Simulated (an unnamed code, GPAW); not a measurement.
## Optical spectrum of KGeF3 (model structure), level by level

Settings are changed, step by step, from a base run on KGeF3 (model structure). The structure is a model built here, which may or may not match a known phase. It was built so: All Pb replaced by Ge and Rb replaced by K in the Pm-3m structure of RbPbF3. The cell is first relaxed with the unnamed code.

Method: DFT, LDA, plane-wave PAW (GPAW data sets), scalar-relativistic, RPA, optical limit, in GPAW 26.7.0.

### 1. The structure

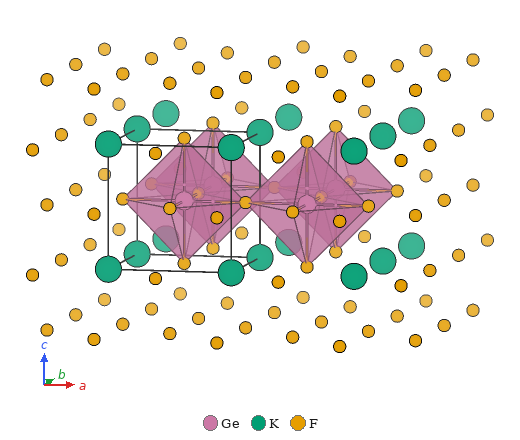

Start, viewed slightly off an axis; germanium pink, potassium teal, fluorine orange. 2×2×1 cells are drawn. Some periodic images of atoms are drawn too.

### 2. Relaxation

The structure was built or cut out here, so it is relaxed before any spectrum is computed.

This step: DFT, LDA, plane-wave PAW, default files, scalar-relativistic, relaxation (unnamed code).

The input, input.yaml:

```yaml
crystal:
  lattice:
    - [4.51134652, 0.0, 0.0]
    - [0.0, 4.51134652, 0.0]
    - [0.0, 0.0, 4.51134652]
  atoms:
    - { symbol: Ge, position: [0.5, 0.5, 0.5] }
    - { symbol: K, position: [0.0, 0.0, 0.0] }
    - { symbol: F, position: [0.5, 0.5, 0.0] }
    - { symbol: F, position: [0.5, 0.0, 0.5] }
    - { symbol: F, position: [0.0, 0.5, 0.5] }
kpoints:
  mp_grid: { grid: [5, 5, 5] }
scf:
  occupations: { method: fermi_dirac, width: 0.05 }
hamiltonian:
  xc: lda
output:
  forces: true
  stress: true
relax:
  f_tol: 0.02
  max_steps: 50
  cell: {}
```

Started as:

```sh
$ dft run input.yaml --threads 1 --pin off --max-ram 4096MiB --backend cpu --events-out ev --progress --plain --runs-dir out
```

Numbers of over 12 decimals in the logs are rounded to 6 here.

What it wrote:

```text
Engine: dft, aarch64-unknown-linux-gnu
Pseudopotentials: kind: paw
Pseudopotential: Ge, paw, valence charge 14, recommended cutoff 420 eV (normal), Ge.paw
Pseudopotential: K, paw, valence charge 9, recommended cutoff 420 eV (normal), K.paw
Pseudopotential: F, paw, valence charge 7, recommended cutoff 420 eV (normal), F.paw
Functional definition: SPW92
  exchange = slater_x
  correlation = pw_c
[...]
F+E_penalty+E_count = -8096.43006303 eV   max|allowed force component| = 1.701e-29 eV/Å   (the final SCF, on the basis selected at the relaxed cell)
  cell:  # Å, volume = 79.6672 Å³
    - [4.302886, 0, 0]
    - [0, 4.302886, 0]
    - [0, 0, 4.302886]
  atoms:
    - { symbol: Ge, position: [0.5, 0.5, 0.5] }
    - { symbol: K, position: [0, 0, 0] }
    - { symbol: F, position: [0.5, 0.5, 0] }
    - { symbol: F, position: [0.5, 0, 0.5] }
    - { symbol: F, position: [0, 0.5, 0.5] }
[key lines of the parts left out:]
SCF converged after 6 iterations
Free energy (F): -8096.430063 eV
Fermi energy:    7.192922 eV
P = ⅓ Tr σ = -0.0102 GPa (-0.102 kbar)
```

Elapsed: 7 s, on 1 thread of Arm Neoverse V2, shared host; peak memory 0.33 GiB.

The steps of the relaxation:

```csv
step,energy less that of the first step (eV),largest force component (eV/Å),pressure (GPa),volume (Å³)
1,0.0000,0.0000,-6.72,91.82
2,-0.2991,0.0000,-1.17,81.86
3,-0.3118,0.0000,0.25,80.04
4,-0.3108,0.0000,-0.01,80.35
5*,-0.2888,0.0000,-0.56,80.35
6,-0.2928,0.0000,0.03,79.67
7*,-0.2905,0.0000,-0.01,79.67
```

Relaxation steps marked * repeat the geometry before them on a plane-wave basis chosen anew for their cell, so energy and pressure can jump there.

The run keeps the 48 symmetry operations that it works with, so distortions that break them were not tested.

```csv
"conventional cell, symmetrised",before,after,change
a (Å),4.511,4.303,-4.6 %
b (Å),4.511,4.303,-4.6 %
c (Å),4.511,4.303,-4.6 %
volume (Å³/atom),18.36,15.93,-13.2 %
```

The relaxed structure:

```cif
data_structure
_symmetry_space_group_name_H-M 'P 1'
_symmetry_Int_Tables_number 1
_cell_length_a 4.3029
_cell_length_b 4.3029
_cell_length_c 4.3029
_cell_angle_alpha 90.000
_cell_angle_beta 90.000
_cell_angle_gamma 90.000
_cell_volume 79.67
loop_
_atom_site_label
_atom_site_type_symbol
_atom_site_fract_x
_atom_site_fract_y
_atom_site_fract_z
_atom_site_occupancy
Ge1 Ge 0.50000 0.50000 0.50000 1
K2 K 0.00000 0.00000 0.00000 1
F3 F 0.50000 0.50000 0.00000 1
F4 F 0.50000 0.00000 0.50000 1
F5 F 0.00000 0.50000 0.50000 1
```

The relaxation ends with a pressure of -0.01 GPa.

### 3. Ground state

First the ground state: is it a metal or has it a gap?

This step: DFT, LDA, plane-wave PAW (GPAW data sets), scalar-relativistic, ground state (GPAW 26.7.0).

The input, gs.py:

```python
from ase import Atoms
from ase.dft.bandgap import bandgap
from gpaw import GPAW, PW, FermiDirac

atoms = Atoms(['Ge', 'K', 'F', 'F', 'F'],
              cell=[[4.30288606, 0.00000000, 0.00000000],
                    [0.00000000, 4.30288606, 0.00000000],
                    [0.00000000, 0.00000000, 4.30288606]],
              scaled_positions=[[0.50000000, 0.50000000, 0.50000000],
                                [0.00000000, 0.00000000, 0.00000000],
                                [0.50000000, 0.50000000, 0.00000000],
                                [0.50000000, 0.00000000, 0.50000000],
                                [0.00000000, 0.50000000, 0.50000000]],
              pbc=[True, True, True])
atoms.calc = GPAW(mode=PW(400), xc='LDA', kpts={'size': (5, 5, 5), 'gamma': True},
                  occupations=FermiDirac(0.05), maxiter=150, txt='gs.txt')
print('energy (eV)', atoms.get_potential_energy())
print('Fermi level (eV)', atoms.calc.get_fermi_level())
print('valence electrons', atoms.calc.get_number_of_electrons())
print('gap (eV)', bandgap(atoms.calc, output=None)[0])
print('direct gap (eV)', bandgap(atoms.calc, direct=True, output=None)[0])
atoms.calc.write('gs.gpw')
```

Started as:

```sh
$ OMP_NUM_THREADS=1 python gs.py
```

What it wrote:

```text
__  _  _
 | _ |_)|_||  |
 |__||  | ||/\| - 26.7.0

Versions:
  Python: 3.12.14
  ASE:    3.29.0
  Numpy:  2.5.5
  Scipy:  1.18.1
  Libxc:  7.0.0

Input parameters:
  mode=PW(ecut=400.0),
  kpts=MonkhorstPack(size=(5, 5, 5), gamma=True),
  maxiter=150,
  occupations=Occupations(name='fermi-dirac', width=0.05, fixmagmom=False),
  xc=XC(name='LDA')

Diagonalizing LCAO Hamiltonian
Converting LCAO to pw mode
[...]
|          9 |        -3.539 |     2.000 |
|         10 |        -1.825 |     2.000 |
[...]
|         19 |        10.396 |     0.000 |
|         20 |        10.396 |     0.000 |

Gap: 2.661 eV
Transition (v -> c):
  (s=0, k=9, n=16, [0.40, 0.40, 0.40]) -> (s=0, k=9, n=17, [0.40, 0.40, 0.40])
No difference between direct/indirect transitions

--- standard output ---
energy (eV) -21.782360
Fermi level (eV) 5.047684
valence electrons 34.0
gap (eV) 2.661409
direct gap (eV) 2.661409
[key lines of the parts left out:]
Converged in 9 steps
Free energy:     -21.782360
dipole moment: (-28.572709, -28.572709, -28.572709)  # |e|*Ang
```

This step gave:

* energy: -21.78 eV
* Fermi energy: 5.048 eV
* gap on the k-mesh: 2.661 eV
* direct gap on the mesh: 2.661 eV
* electrons: 34

There is a gap, 2.66 eV on this mesh (points off the mesh can give less), so no carriers' term is needed.

### 4. Bands for the response

At the fixed density, many empty bands are solved on the mesh of the response, since the spectrum sums over them.

This step: DFT, LDA, plane-wave PAW (GPAW data sets), scalar-relativistic, bands at fixed density (GPAW 26.7.0).

The input, nscf.py:

```python
from ase.dft.bandgap import bandgap
from gpaw import GPAW, FermiDirac

calc = GPAW('gs.gpw').fixed_density(kpts={'size': (6, 6, 6), 'gamma': True}, nbands=51, convergence={'bands': 45},
                                    occupations=FermiDirac(0.001), txt='nscf.txt')
print('gap (eV)', bandgap(calc, output=None)[0])
print('direct gap (eV)', bandgap(calc, direct=True, output=None)[0])
print('top band over the Fermi level (eV)', min(calc.get_eigenvalues(kpt=k)[44] for k in range(len(calc.get_ibz_k_points()))) - calc.get_fermi_level())
calc.write('full.gpw', mode='all')
```

Started as:

```sh
$ OMP_NUM_THREADS=1 python nscf.py
```

What it wrote:

```text
Diagonalizing LCAO Hamiltonian
Converting LCAO to pw mode
convergence criteria:
- Maximum integral of absolute [eigenst]ate change: 4e-08 eV^2 / valence electron
maximum number of iterations: 150

SCF iterations
|iter     |      energy | eigst |  dens |
|iter:   1||             | +3.22 |       |
|iter:   2||             | +1.99 |       |
|iter:   3||             | +0.92 |       |
[...]
|iter:   9||             | -5.87 |       |
|iter:  10||             | -7.07 |       |
|iter:  11||             | -7.55c|       |
SCF steps: 11
  __  _  _
 | _ |_)|_||  |
 |__||  | ||/\| - 26.7.0

Versions:
  Python: 3.12.14
  ASE:    3.29.0
  Numpy:  2.5.5
  Scipy:  1.18.1
  Libxc:  7.0.0

Input parameters:
  mode=PW(ecut=400.0),
  convergence={'bands': 45},
  gpts=array([20, 20, 20]),
  kpts=MonkhorstPack(size=(6, 6, 6), gamma=True),
  maxiter=150,
  nbands=51,
  occupations=Occupations(name='fermi-dirac', width=0.001, fixmagmom=False),
  parallel={},
  xc=XC(name='LDA')

--- standard output ---
gap (eV) 1.419922
direct gap (eV) 1.419922
top band over the Fermi level (eV) 20.281429
```

Numbers from this step:

* gap on the k-mesh: 1.420 eV
* direct gap on the mesh: 1.420 eV

### 5. Dielectric function, RPA

Transitions between filled and empty bands, summed over the zone, give the optical response, so mesh, band count and broadening shape it.

The induced potential is part of this response.

This step: DFT, LDA, plane-wave PAW (GPAW data sets), scalar-relativistic, RPA, optical limit (GPAW 26.7.0).

The input, df.py:

```python
from gpaw.response.df import DielectricFunction

df = DielectricFunction('full.gpw', frequencies={'type': 'nonlinear', 'domega0': 0.03, 'omega2': 8},
                        ecut=30,
                        eta=0.15,
                        nbands=45,
                        txt='df.txt')
for direction in ['x']:
    df.get_dielectric_function(xc='RPA', direction=direction, filename=f'df_{direction}.csv')
```

Started as:

```sh
$ OMP_NUM_THREADS=1 python df.py
```

What it wrote:

```text
Using integrator: PointIntegrator
NonLinearFrequencyDescriptor(from 0.000 to 54.352 eV, 476 points)
Nonperiodic BCs:  [False False False]
Using integrator: PointIntegrator
NonLinearFrequencyDescriptor(from 0.000 to 54.352 eV, 476 points)
Nonperiodic BCs:  [False False False]

Calculating chi0 body with:
    Ground state adapter containing:
    Number of spins: 1
    Number of kpoints: 216
    Number of irreducible kpoints: 20
    Number of completely occupied states: 17
    Number of partially occupied states: 17

    Linear response parametrization:
    q_c: [0.0, 0.0, 0.0]
[...]
Calculating chi0 optical extensions with:
    Ground state adapter containing:
    Number of spins: 1
    Number of kpoints: 216
    Number of irreducible kpoints: 20
    Number of completely occupied states: 17
    Number of partially occupied states: 17

    Linear response parametrization:
    Number of frequency points: 476
    Planewave cutoff: 30.0
    Number of bands: 45
    Number of planewaves: 27
    Broadening (eta): 0.15
Integrating chi0 head and wings.

Symmetries of q_c:
    Direct symmetries (Uq -> q): 48
    Indirect symmetries (TUq -> q): 0
In total 48 allowed symmetries.

20 groups of equivalent kpoints. 90.740741% reduction.

Integral kind: spectral function wings
```

Numbers from this step:

```
electronic dielectric constant ε∞, mean over x, y and z (by symmetry where fewer were run) : 4.259
```

The Im ε, E ∥ x has structure finer than the step of the table below, so its rows give means over 1 eV, whole bins alone (the curve runs from 0 to 15.0 eV). Peaks (eV: height): 1.4: 1.80, 2.2: 3.18, 3.1: 3.01, 3.8: 4.23, 4.6: 2.99, 8.3: 3.06, 9.8: 2.16.

Sum at mesh points, not converged in k; values under the direct gap are tails of Lorentzian lines. Im ε, E ∥ x against photon energy; means over each step:

```csv
photon energy (eV),"Im ε, E ∥ x"
1,0.548
2,1.51
3,2.17
4,2.94
5,2.40
6,1.20
7,0.755
8,2.16
9,1.73
10,1.41
11,0.899
12,1.40
13,1.38
14,1.09
```

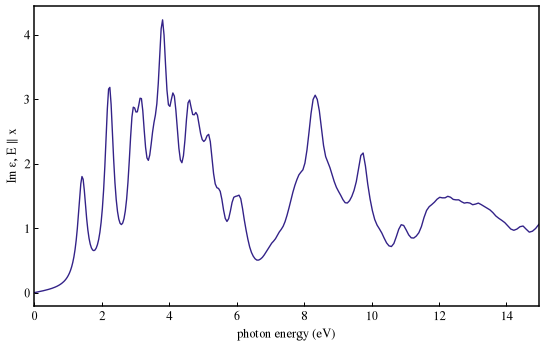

Im ε, E ∥ x against photon energy.

### 6. Local-field cutoff, 100 eV

Local fields come from the short-wavelength part of the response; the cutoff sets how many plane waves describe it.

df.py, as its differences from that of step 5:

```diff
@@ -3,3 +3,3 @@
 df = DielectricFunction('full.gpw', frequencies={'type': 'nonlinear', 'domega0': 0.03, 'omega2': 8},
-                        ecut=30,
+                        ecut=100,
                         eta=0.15,
```

Started as:

```sh
$ OMP_NUM_THREADS=1 python df.py
```

What it wrote:

```text
Using integrator: PointIntegrator
NonLinearFrequencyDescriptor(from 0.000 to 54.352 eV, 476 points)
Nonperiodic BCs:  [False False False]
Using integrator: PointIntegrator
NonLinearFrequencyDescriptor(from 0.000 to 54.352 eV, 476 points)
Nonperiodic BCs:  [False False False]

Calculating chi0 body with:
    Ground state adapter containing:
    Number of spins: 1
    Number of kpoints: 216
    Number of irreducible kpoints: 20
    Number of completely occupied states: 17
    Number of partially occupied states: 17

    Linear response parametrization:
    q_c: [0.0, 0.0, 0.0]
[...]
Calculating chi0 optical extensions with:
    Ground state adapter containing:
    Number of spins: 1
    Number of kpoints: 216
    Number of irreducible kpoints: 20
    Number of completely occupied states: 17
    Number of partially occupied states: 17

    Linear response parametrization:
    Number of frequency points: 476
    Planewave cutoff: 100.0
    Number of bands: 45
    Number of planewaves: 179
    Broadening (eta): 0.15
Integrating chi0 head and wings.

Symmetries of q_c:
    Direct symmetries (Uq -> q): 48
    Indirect symmetries (TUq -> q): 0
In total 48 allowed symmetries.

20 groups of equivalent kpoints. 90.740741% reduction.

Integral kind: spectral function wings
```

This step gave:

```
electronic dielectric constant ε∞, mean over x, y and z (by symmetry where fewer were run) : 4.116
```

The Im ε has structure finer than the step of the table below, so its rows give means over 0.5 eV, whole bins alone (the curve runs from 0 to 15.0 eV). Peaks (eV: height): base run 1.42: 1.80, 2.24: 3.18, 3.14: 3.01, 3.81: 4.23, 4.61: 2.99, 8.33: 3.06, 9.75: 2.16; local-field cutoff, 100 eV 1.42: 1.74, 2.24: 3.03, 3.18: 2.83, 3.81: 3.99, 4.61: 2.82, 8.33: 2.95, 9.75: 2.25.

The runs together. The Im ε by photon energy; means over each step:

```csv
photon energy (eV),base run,"local-field cutoff, 100 eV"
0.5,0.0665,0.0636
1.0,0.322,0.309
1.5,1.20,1.15
2.0,1.55,1.46
2.5,1.59,1.51
3.0,2.63,2.46
3.5,2.63,2.44
4.0,3.27,3.10
4.5,2.52,2.38
5.0,2.49,2.39
5.5,1.53,1.52
6.0,1.37,1.35
6.5,0.645,0.628
7.0,0.728,0.650
7.5,1.25,1.12
8.0,2.12,1.96
8.5,2.57,2.56
9.0,1.62,1.63
9.5,1.70,1.71
10.0,1.43,1.53
10.5,0.808,0.838
11.0,0.951,0.947
11.5,1.08,1.07
12.0,1.44,1.40
12.5,1.44,1.36
13.0,1.38,1.29
13.5,1.27,1.19
14.0,1.06,0.977
14.5,0.989,0.865
```

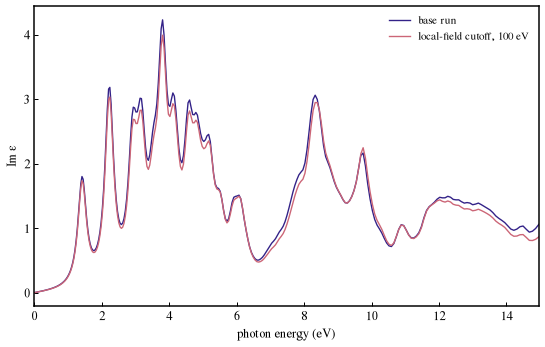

Im ε against photon energy.

ε∞ goes from 4.26 to 4.12.

### 7. Tetrahedron sum

Another way to do the sum over the zone.

df.py, as its differences from that of step 6:

```diff
@@ -3,5 +3,6 @@
 df = DielectricFunction('full.gpw', frequencies={'type': 'nonlinear', 'domega0': 0.03, 'omega2': 8},
-                        ecut=100,
+                        ecut=30,
                         eta=0.15,
                         nbands=45,
+                        integrationmode='tetrahedron integration',
                         txt='df.txt')
```

Started as:

```sh
$ OMP_NUM_THREADS=1 python df.py
```

What it wrote:

```text
Using integrator: TetrahedronIntegrator
NonLinearFrequencyDescriptor(from 0.000 to 54.352 eV, 476 points)
Nonperiodic BCs:  [False False False]
Using integrator: TetrahedronIntegrator
NonLinearFrequencyDescriptor(from 0.000 to 54.352 eV, 476 points)
Nonperiodic BCs:  [False False False]

Calculating chi0 body with:
    Ground state adapter containing:
    Number of spins: 1
    Number of kpoints: 216
    Number of irreducible kpoints: 20
    Number of completely occupied states: 17
    Number of partially occupied states: 17

    Linear response parametrization:
[...]
20 groups of equivalent kpoints. 90.740741% reduction.

Calculating chi0 optical extensions with:
    Ground state adapter containing:
    Number of spins: 1
    Number of kpoints: 216
    Number of irreducible kpoints: 20
    Number of completely occupied states: 17
    Number of partially occupied states: 17

    Linear response parametrization:
    Number of frequency points: 476
    Planewave cutoff: 30.0
    Number of bands: 45
    Number of planewaves: 27
    Broadening (eta): 0.15
Integrating chi0 head and wings.

Symmetries of q_c:
    Direct symmetries (Uq -> q): 48
    Indirect symmetries (TUq -> q): 0
In total 48 allowed symmetries.

20 groups of equivalent kpoints. 90.740741% reduction.
```

This step gave:

- electronic dielectric constant ε∞, mean over x, y and z (by symmetry where fewer were run): 4.066

The tetrahedron sum gives smoother curves; where it departs from the point sum, at least one of the two isn't converged on this mesh.

The Im ε has structure finer than the step of the table below, so its rows give means over 0.5 eV, whole bins alone (the curve runs from 0 to 15.0 eV). Peaks (eV: height): base run 1.42: 1.80, 2.24: 3.18, 3.14: 3.01, 3.81: 4.23, 4.61: 2.99, 8.33: 3.06, 9.75: 2.16; tetrahedron sum 4.24: 3.54, 8.52: 2.78, 12.26: 1.57.

The runs together. Im ε against photon energy; means over each step:

```csv
photon energy (eV),base run,tetrahedron sum
0.5,0.0665,0.0307
1.0,0.322,0.0795
1.5,1.20,0.261
2.0,1.55,0.942
2.5,1.59,1.83
3.0,2.63,2.44
3.5,2.63,2.94
4.0,3.27,3.45
4.5,2.52,3.46
5.0,2.49,3.04
5.5,1.53,2.09
6.0,1.37,1.30
6.5,0.645,0.841
7.0,0.728,0.809
7.5,1.25,1.23
8.0,2.12,2.03
8.5,2.57,2.67
9.0,1.62,1.96
9.5,1.70,1.59
10.0,1.43,1.45
10.5,0.808,1.06
11.0,0.951,0.918
11.5,1.08,1.03
12.0,1.44,1.43
12.5,1.44,1.53
13.0,1.38,1.40
13.5,1.27,1.26
14.0,1.06,0.994
14.5,0.989,1.01
```

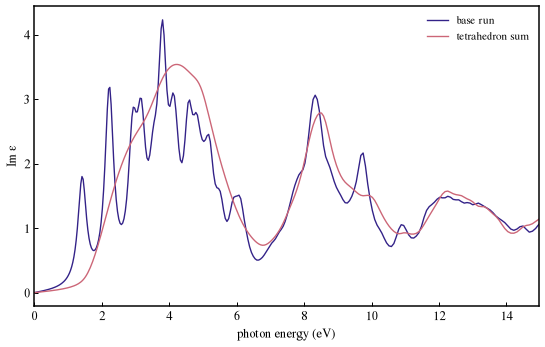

Im ε, plotted against photon energy.

ε∞ goes from 4.26 to 4.07.

[end of part 1 of 2]

[Machine, clock and banner lines and Python warnings are left out of the logs.]

[Logs are printed without paths, hosts, clocks, repeated set-up lines and the standing remarks that a program may print on its own settings, such as how far it seeks lower states.]

[Hosts, paths, dates, database ids (printed as entryN), source tags and the programs' standing remarks are cut or masked in the printed files.]
